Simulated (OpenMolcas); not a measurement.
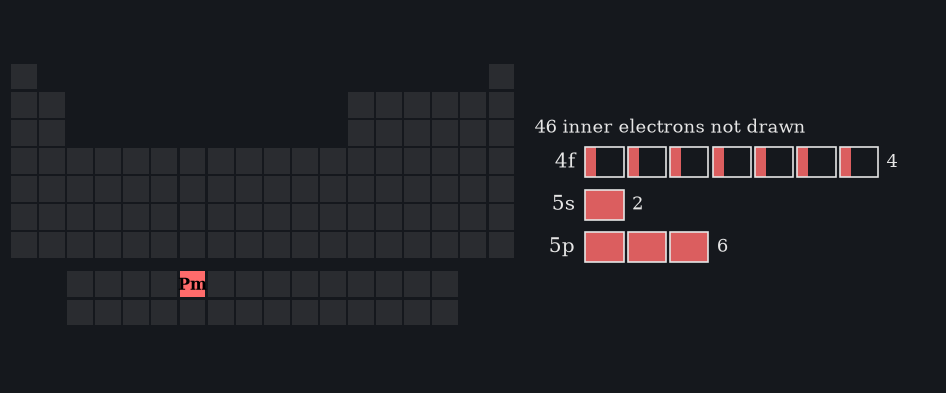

Figure 1. Left, the place of promethium in the periodic table; right, the outer shells of the leading configuration of the lowest level: a box for each of the 2l + 1 orbitals, shaded by the share of the shell that is filled, with the electron count at the right.

Run report: Pm³⁺, multiconfigurational calculation (part 1 of 2)

Pm³⁺, among 2 point charges of −2 e at 3.22 Å, linear (D∞h), whose field is part of the energies. Computed at this level: state-averaged CASSCF, active space 4 electrons in the shell 4f, basis ANO-RCC-VDZP, DKH2 scalar Hamiltonian, spin-orbit coupling by RASSI with atomic mean-field integrals (OpenMolcas).

## Input file
```
&GATEWAY
Coord
1

Pm 0.0 0.0 0.0
Basis=ANO-RCC-VDZP
Group=XYZ
NoMove
AngMom=0.0 0.0 0.0
AMFI
XField
1 Angstrom 0
0.000000 0.000000 3.220000 -2.000000
&SEWARD
&RASSCF
FileOrb=start.orb
Symmetry=1
Spin=5
nActEl=4 0 0
Inactive=15 12
Ras2=0 7
CIRoot=35 35 1
SDav=35
CIMx=300
Iter=120 100
PrWF=0.3
OrbListing=Nothing
MaxOrb=0
>>> COPY $Project.JobIph JOB001
&RASSCF
FileOrb=start.orb
Symmetry=1
Spin=3
nActEl=4 0 0
Inactive=15 12
Ras2=0 7
CIRoot=162 162 1
SDav=210
CIMx=300
Iter=120 100
PrWF=0.3
OrbListing=Nothing
MaxOrb=0
CIOnly
>>> COPY $Project.JobIph JOB002
&RASSCF
FileOrb=start.orb
Symmetry=1
Spin=1
nActEl=4 0 0
Inactive=15 12
Ras2=0 7
CIRoot=162 162 1
SDav=196
CIMx=300
Iter=120 100
PrWF=0.3
OrbListing=Nothing
MaxOrb=0
CIOnly
>>> COPY $Project.JobIph JOB003
&RASSI
NrOfJobIphs=3 33 106 31
1 2 3 4 5 6 7 8 9 10 11 12 13 14 15 16 17 18 19 20 21 22 23 24 25 26 27
28 29 30 31 32 33
1 2 3 4 5 6 7 8 9 10 11 12 13 14 15 16 17 18 19 20 21 22 23 24 25 26 27
28 29 30 31 32 33 34 35 36 37 38 39 40 41 42 43 44 45 46 47 48 49 50 51
52 53 54 55 56 57 58 59 60 61 62 63 64 65 66 67 68 69 70 71 72 73 74 75
76 77 78 79 80 81 82 83 84 85 86 87 88 89 90 91 92 93 94 95 96 97 98 99
100 101 102 103 104 105 106
1 2 3 4 5 6 7 8 9 10 11 12 13 14 15 16 17 18 19 20 21 22 23 24 25 26 27
28 29 30 31
IphNames
JOB001
JOB002
JOB003
EJob
SpinOrbit
DIPRint=1.0
SOCoupling=1000.0
Subsets=2
Property=9
'ANGMOM' 1 'ANGMOM' 2 'ANGMOM' 3 'MLTPL  1' 1 'MLTPL  1' 2 'MLTPL  1' 3
'AMFI' 1 'AMFI' 2 'AMFI' 3
SOProperty=3
'ANGMOM' 1 'ANGMOM' 2 'ANGMOM' 3
```

The file start.orb holds starting orbitals from an earlier step. A driver script formed the levels outside the program, from RASSI's spin-orbit matrix and the active-space energies, averaged over the components of each term or state.

Hardware: 1 thread of Intel Xeon (Sapphire Rapids), 128 GiB of memory available, shared host.

Run as:
```bash
OMP_NUM_THREADS=1 MOLCAS_MEM=2252 MOLCAS_PROJECT=a pymolcas a.inp > a.log  # once for each step of the input, in one work folder
```

## The program's output (extracts)
```
--- SEWARD ---
Basis set label: PM.ANO-RCC...7S6P4D2F1G.

      Electronic valence basis set:
      ------------------
      Associated Effective Charge  61.000000 au
      Associated Actual Charge     61.000000 au
      Nuclear Model: Point charge

      Shell  nPrim  nBasis  Cartesian Spherical Contaminant
         s      25       7        X
         p      22       6        X
         d      15       4                 X
         f      11       2                 X
         g       4       1                 X
                  Relativistic Douglas-Kroll-Hess integrals:
                    - DKH order of Hamiltonian: 2
                    - DKH order of Properties : 0
                  Atomic mean-field integrals
--- RASSCF ---
Wave function specifications:
      -----------------------------

      Number of closed shell electrons          54
      Number of electrons in active shells       4
      Max number of holes in RAS1 space          0
      Max nr of electrons in RAS3 space          0
      Number of inactive orbitals               27
      Number of active orbitals                  7
      Number of secondary orbitals              34
      Spin quantum number                      2.0
      State symmetry                             1
Orbital specifications:
      -----------------------

      Symmetry species                           1   2
                                                ag  au
      Frozen orbitals                            0   0
      Inactive orbitals                         15  12
      Active orbitals                            0   7
      RAS1 orbitals                              0   0
      RAS2 orbitals                              0   7
      RAS3 orbitals                              0   0
      Secondary orbitals                        21  13
      Deleted orbitals                           0   0
      Number of basis functions                 36  32
      Number of CSFs                            35
      Number of root(s) required                35
      Iter CI   SX   CI       RASSCF       Energy    max ROT     max BLB   max BLB  Level Ln srch  Step   QN
          iter iter root      energy       change     param      element    value   shift minimum  type update
 Nr of preliminary CI iterations:   1
      Total energies have been shifted. Add               -10000.00 au
        1   1    7    0   -12.65574458    0.00E+00  -1.09E-01*  12  25 2 -3.05E-01*  0.00   0.00    SX    NO
        2   1    7    0   -12.76823385   -1.12E-01* -6.76E-02   14  22 1 -1.32E-01*  0.41   0.00    SX    NO
        3   1    7    0   -12.79564296   -2.74E-02* -3.02E-02   10  18 1  6.04E-02*  0.21   0.00    SX    NO
        4   1    6    0   -12.80032039   -4.68E-03*  1.77E-02   13  21 1 -3.21E-02*  0.31   0.00    SX    NO
        5   1    6    0   -12.80189813   -1.58E-03*  5.85E-03   10  18 1  1.75E-02*  0.25   0.66    QN   YES
        6   1    5    0   -12.80249813   -6.00E-04* -2.50E-04    9  25 2  4.55E-04*  0.27   1.02    QN   YES
        7   1    4    0   -12.80249841   -2.86E-07* -1.36E-04   12  22 2  7.34E-05   0.27   0.97    QN   YES
        8   1    4    0   -12.80249843   -1.53E-08*  3.70E-05    8  24 2 -2.65E-05   0.27   0.79    QN   YES
        9   1    3    0   -12.80249843   -2.45E-09  -5.44E-06   12  16 2  7.47E-06   0.27   1.09    QN   YES
      Convergence after  9 iterations
       10   1    3    0   -12.80249843   -6.55E-11  -5.44E-06   12  16 2  2.18E-06   0.27   1.09    QN   YES
      Natural orbitals and occupation numbers for root  1
      sym 2:   0.735995   0.207032   0.835926   0.735995   0.835926   0.324563   0.324563
      Natural orbitals and occupation numbers for root  2
      sym 2:   0.964967   0.216374   0.414167   0.783626   0.619059   0.585833   0.415974
      Natural orbitals and occupation numbers for root  3
      sym 2:   0.414167   0.964967   0.783626   0.619059   0.415974   0.216374   0.585833
::    RASSCF root number  1 Total energy: -10012.87264042
::    RASSCF root number  2 Total energy: -10012.87257586
::    RASSCF root number  3 Total energy: -10012.87257586
::    RASSCF root number  4 Total energy: -10012.87239019
::    RASSCF root number  5 Total energy: -10012.87239019
::    RASSCF root number  6 Total energy: -10012.87209824
::    RASSCF root number  7 Total energy: -10012.87209824
::    RASSCF root number  8 Total energy: -10012.87169299
::    RASSCF root number  9 Total energy: -10012.87169299
::    RASSCF root number 10 Total energy: -10012.87109975
::    RASSCF root number 11 Total energy: -10012.87109975
::    RASSCF root number 12 Total energy: -10012.87012419
::    RASSCF root number 13 Total energy: -10012.87012419
::    RASSCF root number 14 Total energy: -10012.80429021
::    RASSCF root number 15 Total energy: -10012.80429021
::    RASSCF root number 16 Total energy: -10012.80297196
::    RASSCF root number 17 Total energy: -10012.80297196
::    RASSCF root number 18 Total energy: -10012.80258337
::    RASSCF root number 19 Total energy: -10012.80170306
::    RASSCF root number 20 Total energy: -10012.80170306
::    RASSCF root number 21 Total energy: -10012.80116228
::    RASSCF root number 22 Total energy: -10012.76317883
::    RASSCF root number 23 Total energy: -10012.76309501
::    RASSCF root number 24 Total energy: -10012.76309501
::    RASSCF root number 25 Total energy: -10012.76298419
::    RASSCF root number 26 Total energy: -10012.76298419
::    RASSCF root number 27 Total energy: -10012.76256323
::    RASSCF root number 28 Total energy: -10012.76256323
::    RASSCF root number 29 Total energy: -10012.76237671
::    RASSCF root number 30 Total energy: -10012.76237671
--- RASSCF ---
Wave function specifications:
      -----------------------------

      Number of closed shell electrons          54
      Number of electrons in active shells       4
      Max number of holes in RAS1 space          0
      Max nr of electrons in RAS3 space          0
      Number of inactive orbitals               27
      Number of active orbitals                  7
      Number of secondary orbitals              34
      Spin quantum number                      1.0
      State symmetry                             1
Orbital specifications:
      -----------------------

      Symmetry species                           1   2
                                                ag  au
      Frozen orbitals                            0   0
      Inactive orbitals                         15  12
      Active orbitals                            0   7
      RAS1 orbitals                              0   0
      RAS2 orbitals                              0   7
      RAS3 orbitals                              0   0
      Secondary orbitals                        21  13
      Deleted orbitals                           0   0
      Number of basis functions                 36  32
      Number of CSFs                           210
      Number of root(s) required               162
      Iter CI   SX   CI       RASSCF       Energy    max ROT     max BLB   max BLB  Level Ln srch  Step   QN
          iter iter root      energy       change     param      element    value   shift minimum  type update
 Nr of preliminary CI iterations:   1
        1   1    0    0-10012.70837817    0.00E+00   0.00E+00   16  32 2  5.87E-03*  0.00   0.00    SX    NO
      Natural orbitals and occupation numbers for root  1
      sym 2:   0.581009   0.608072   0.514789   0.608072   0.514789   0.581009   0.592261
      Natural orbitals and occupation numbers for root  2
      sym 2:   0.581009   0.608072   0.514789   0.608072   0.514789   0.581009   0.592261
      Natural orbitals and occupation numbers for root  3
      sym 2:   0.606612   0.480522   0.606122   0.606612   0.606122   0.547005   0.547005
::    RASSCF root number  1 Total energy: -10012.78972385
::    RASSCF root number  2 Total energy: -10012.78972385
::    RASSCF root number  3 Total energy: -10012.78949656
::    RASSCF root number  4 Total energy: -10012.78949656
::    RASSCF root number  5 Total energy: -10012.78930733
::    RASSCF root number  6 Total energy: -10012.78930733
::    RASSCF root number  7 Total energy: -10012.78914970
::    RASSCF root number  8 Total energy: -10012.78914970
::    RASSCF root number  9 Total energy: -10012.78902648
::    RASSCF root number 10 Total energy: -10012.78902648
::    RASSCF root number 11 Total energy: -10012.78893987
::    RASSCF root number 12 Total energy: -10012.78893987
::    RASSCF root number 13 Total energy: -10012.78888931
::    RASSCF root number 14 Total energy: -10012.78888931
::    RASSCF root number 15 Total energy: -10012.78887280
::    RASSCF root number 16 Total energy: -10012.76751182
::    RASSCF root number 17 Total energy: -10012.76741798
::    RASSCF root number 18 Total energy: -10012.76741798
::    RASSCF root number 19 Total energy: -10012.76711782
::    RASSCF root number 20 Total energy: -10012.76711782
::    RASSCF root number 21 Total energy: -10012.76654510
::    RASSCF root number 22 Total energy: -10012.76654510
::    RASSCF root number 23 Total energy: -10012.76553661
::    RASSCF root number 24 Total energy: -10012.76553661
::    RASSCF root number 25 Total energy: -10012.76380660
::    RASSCF root number 26 Total energy: -10012.76380660
::    RASSCF root number 27 Total energy: -10012.75875166
::    RASSCF root number 28 Total energy: -10012.75858714
::    RASSCF root number 29 Total energy: -10012.75858714
::    RASSCF root number 30 Total energy: -10012.75840329
--- RASSCF ---
Wave function specifications:
      -----------------------------

      Number of closed shell electrons          54
      Number of electrons in active shells       4
      Max number of holes in RAS1 space          0
      Max nr of electrons in RAS3 space          0
      Number of inactive orbitals               27
      Number of active orbitals                  7
      Number of secondary orbitals              34
      Spin quantum number                      0.0
      State symmetry                             1
Orbital specifications:
      -----------------------

      Symmetry species                           1   2
                                                ag  au
      Frozen orbitals                            0   0
      Inactive orbitals                         15  12
      Active orbitals                            0   7
      RAS1 orbitals                              0   0
      RAS2 orbitals                              0   7
      RAS3 orbitals                              0   0
      Secondary orbitals                        21  13
      Deleted orbitals                           0   0
      Number of basis functions                 36  32
      Number of CSFs                           196
      Number of root(s) required               162
      Iter CI   SX   CI       RASSCF       Energy    max ROT     max BLB   max BLB  Level Ln srch  Step   QN
          iter iter root      energy       change     param      element    value   shift minimum  type update
 Nr of preliminary CI iterations:   1
        1   1    0    0-10012.63862990    0.00E+00   0.00E+00   16  32 2  1.04E-02*  0.00   0.00    SX    NO
      Natural orbitals and occupation numbers for root  1
      sym 2:   0.781271   0.781271   0.641757   0.139514   0.507215   0.641757   0.507215
      Natural orbitals and occupation numbers for root  2
      sym 2:   0.781271   0.781271   0.641757   0.139514   0.507215   0.641757   0.507215
      Natural orbitals and occupation numbers for root  3
      sym 2:   0.687371   0.683567   0.184675   0.888775   0.184675   0.687371   0.683567
::    RASSCF root number  1 Total energy: -10012.74144180
::    RASSCF root number  2 Total energy: -10012.74144180
::    RASSCF root number  3 Total energy: -10012.74035455
::    RASSCF root number  4 Total energy: -10012.74035455
::    RASSCF root number  5 Total energy: -10012.73949304
::    RASSCF root number  6 Total energy: -10012.73949304
::    RASSCF root number  7 Total energy: -10012.73877526
::    RASSCF root number  8 Total energy: -10012.73877526
::    RASSCF root number  9 Total energy: -10012.73816965
::    RASSCF root number 10 Total energy: -10012.73816965
::    RASSCF root number 11 Total energy: -10012.73767415
::    RASSCF root number 12 Total energy: -10012.73767415
::    RASSCF root number 13 Total energy: -10012.73730178
::    RASSCF root number 14 Total energy: -10012.73730178
::    RASSCF root number 15 Total energy: -10012.73706951
::    RASSCF root number 16 Total energy: -10012.73706951
::    RASSCF root number 17 Total energy: -10012.73699047
::    RASSCF root number 18 Total energy: -10012.72449389
::    RASSCF root number 19 Total energy: -10012.72400319
::    RASSCF root number 20 Total energy: -10012.72400319
::    RASSCF root number 21 Total energy: -10012.72304261
::    RASSCF root number 22 Total energy: -10012.72304261
::    RASSCF root number 23 Total energy: -10012.71353969
::    RASSCF root number 24 Total energy: -10012.71341340
::    RASSCF root number 25 Total energy: -10012.71341340
::    RASSCF root number 26 Total energy: -10012.71290221
::    RASSCF root number 27 Total energy: -10012.71290221
::    RASSCF root number 28 Total energy: -10012.71174177
::    RASSCF root number 29 Total energy: -10012.71174177
::    RASSCF root number 30 Total energy: -10012.70957660
```

(Continued in part 2.) Outcome of the run: converged.

Time and hardware: the OpenMolcas run behind this took 69 s (wall time) on one thread of Intel Xeon Platinum 8488C (Sapphire Rapids). The machine was shared with other jobs.
